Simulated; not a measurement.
## BN (P6_3/mmc): a many-body input that goes wrong, and its mend

What is wrong with this input for BN (P6_3/mmc)?

Calculated with an electronic-structure code; G0W0 on PBE, plane waves, PAW.

### Step 1. The structure

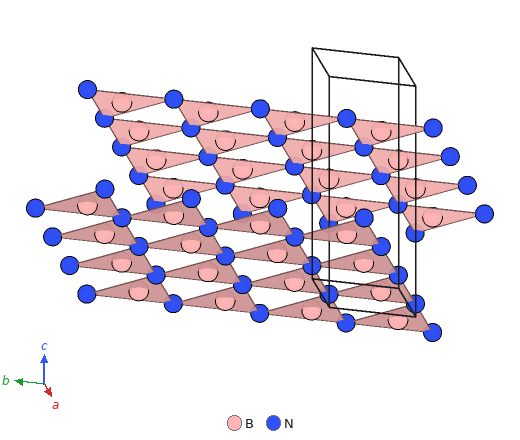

The starting structure, seen from a free direction (boron pink, nitrogen blue). 4×4×1 cells are drawn. Some periodic images of atoms are drawn too.

The cell and positions come from the Crystallography Open Database and are kept as given unless a step says otherwise. The default PAW set here is soft_2. Its files were made with PBE.

### Step 2. First try

The input, input.yaml:

```yaml
crystal:
  lattice:
    - [2.50399, 0.0, 0.0]
    - [-1.251995, 2.1685189508, 0.0]
    - [0.0, 0.0, 6.6612]
  atoms:
    - { symbol: B, position: [0.3333333333, 0.6666666667, 0.25] }
    - { symbol: B, position: [0.6666666667, 0.3333333333, 0.75] }
    - { symbol: "N", position: [0.3333333333, 0.6666666667, 0.75] }
    - { symbol: "N", position: [0.6666666667, 0.3333333333, 0.25] }
kpoints:
  mp_grid: { grid: [6, 6, 2] }
hamiltonian:
  xc: pbe
scf:
  occupations: { method: fixed }
gw:
  n_empty_bands: 38
  ecut_chi: 60
  qp_bands: [v2, c2]
  qp_kpoints: [[0.137, 0.291, 0]]
  screening: { model: contour_deformation }
```

The run is started by

```
dft run input.yaml --threads 2 --pin off --max-ram 92160MiB --backend cuda --events-out ev --progress --plain --runs-dir out --devices 1 --max-vram 13GiB  # rebuilt from the run's record
```

Numbers of over 12 decimals in the logs are rounded to 6 here.

What it wrote:

```text
Error: invalid value for `gw.qp_kpoints`: the listed point [0.137, 0.291, 0.0] is no point of the k-mesh [6, 6, 2] (kpoints.mp_grid); the nearest is [0.166667, 0.333333, 0.0]
```

Run time: 0.13 s. Hardware: 2 threads of AMD EPYC 7R13 (Zen 3), shared host; peak memory 0.1 GiB.

Q: What is the fault?

The input was rejected at the start.

The fault: point off the mesh. Quasiparticle levels are computed on points of the mesh alone.

### Step 3. A better input

G0W0 replaces the xc potential by the self-energy, built once from these orbitals. Only a window of levels is corrected, while the sums run over the empty bands that the input names.

input.yaml, as its differences from that of step 2:

```diff
@@ -11,3 +11,3 @@
 kpoints:
-  mp_grid: { grid: [6, 6, 2] }
+  mp_grid: { grid: [9, 9, 2] }
 hamiltonian:
@@ -20,3 +20,3 @@
   qp_bands: [v2, c2]
-  qp_kpoints: [[0.137, 0.291, 0]]
+  qp_kpoints: band_edges
   screening: { model: contour_deformation }
```

What it wrote:

```text
GPUs: using 1 of 1 available (devices: 1).
[...]
device memory: the entry about to start is reckoned to put 0.4 GiB on a device that reports 66.9 GiB free (of which the cap on the GPU budget leaves the run 13.0 GiB)
GPU FFT provider: cuFFT
GPU libraries: cuBLAS 13.8.2, cuFFT 12.4.0, cuSOLVER 12.3.4
Crystal: 4 atoms, lattice volume = 36.170 Å³
Basis set: ecut = 420 eV, 713 PW (Γ)
Bands: 12, of which v1, the nominal top of the filled ones, is band 8 counted from 1 (7 counted from 0)
Symmetry: 24 space group operations
[...]
k-points: 24 of 162
[...]
GPU buffer pool allocated for 14580 grid points (all kernels)
GPU transforms: local potential and band sums: pruned to the plane-wave sphere, on 18×18×45
[...]
SCF iter   1: F=—  HF=-1084.807366 eV  |F-HF|=—  |Δ(HF+E_count)|=         —  Δρ=1.49e-3  dr2=2.05e-4  ethr=1.77e-3  ⟨swp⟩=5.0  Hψ=1592  notcnv=0  defer=43
[...]
0     7      3.4187   -23.6356     4.0029   -19.2169  0.8001     3.0011     3.0029  root
     0     8      3.4187   -23.6356     4.0029   -19.2169  0.8001     3.0011     3.0029  root
     0     9      9.9566    -4.9315    -3.8166    -9.1452  0.8408    10.3550    10.3536  root
     0    10     14.9928    -7.8108    -5.0427   -14.3512  0.7638    16.5503    16.4906  root
     1     7      3.4016   -23.6212     4.0079   -19.1918  0.8000     2.9782     2.9801  root
     1     8      3.4016   -23.6212     4.0079   -19.1918  0.8000     2.9782     2.9801  root
     1     9     12.3026    -6.3522    -4.1669   -11.3770  0.8184    13.1696    13.1605  root
     1    10     12.3026    -6.3522    -4.1669   -11.3770  0.8184    13.1696    13.1605  root
[...]
23     7      4.7125   -20.6116     3.0581   -17.1974  0.7936     4.3551     4.3564  root
    23     8      4.7125   -20.6116     3.0581   -17.1974  0.7936     4.3551     4.3564  root
    23     9      9.3592    -6.1726    -4.1863   -11.5476  0.8151    10.5631    10.5479  root
    23    10      9.3592    -6.1726    -4.1863   -11.5476  0.8151    10.5631    10.5479  root
[key lines of the parts left out:]
SCF converged after 6 iterations
Free energy (F): -1084.808775 eV
Fermi energy:    4.712468 eV
```

It took 13 s on 1 × NVIDIA H100 80GB HBM3 (shared by 6 runs) with 2 threads; peak memory 1 GiB.

Numbers from this step:

| Property | Result |
| --- | --- |
| bands summed | 46 |
| RPA ε∞ on this mesh (eigenvalues) | 2.527, 4.586, 4.586 |
| plane waves in the screening matrix | 39 |
| q-points in the mesh | 162 |
| G0W0 gap on the mesh | 5.816 eV |
| k of the valence top | 0.3333, 0.3333, -0.5 |
| k of the conduction bottom | 0.1111, 0.4444, 0 |
| starting gap on the mesh | 4.404 eV |
| Z at the valence top | 0.7936 |
| Z at the conduction bottom | 0.8224 |
| least direct G0W0 gap on the computed points | 6.169 eV |

The gap on the mesh goes from 4.40 eV to 5.82 eV, a correction of +1.41 eV. Between the two edge states, bare exchange in place of the xc potential would open the gap by 8.50 eV, and correlation takes back 7.08 eV.

### Step 4. Results

| Item | Value |
| --- | --- |
| first try | refused after 0.13 s |
| better run | G0W0 gap on the mesh 5.82 eV (9×9×2 mesh, 38 empty bands, screening to 60 eV) |

The second run differs in: mesh and points asked. Bands and cutoff are finite, so the gap is not at the basis limit. The miss can reach some tenths of an eV and take either sign; the mesh is an error of its own. The 9×9×2 mesh is coarse for this cell (its supercell is 13 Å along the shortest edge). The RPA ε∞ on it, from the PBE start, is 2.53 and 4.59; such meshes misread the long-range screening, most where the gap is narrow.

[Paths, hosts, dates, memory and timing lines, banners, echoed tables and standing remarks are left out of the program output.]

[Logs are printed without paths, hosts, clocks, repeated set-up lines and the standing remarks that a program may print on its own settings, such as how far it seeks lower states.]

[Runs of the session that timed out or met a known fault of the program may be left out.]

[Cells called generated may have been cut or substituted from an entry of the Crystallography Open Database or the Materials Project.]

[Hosts, paths, dates, database ids (printed as entryN), source tags and the programs' standing remarks are cut or masked in the printed files.]
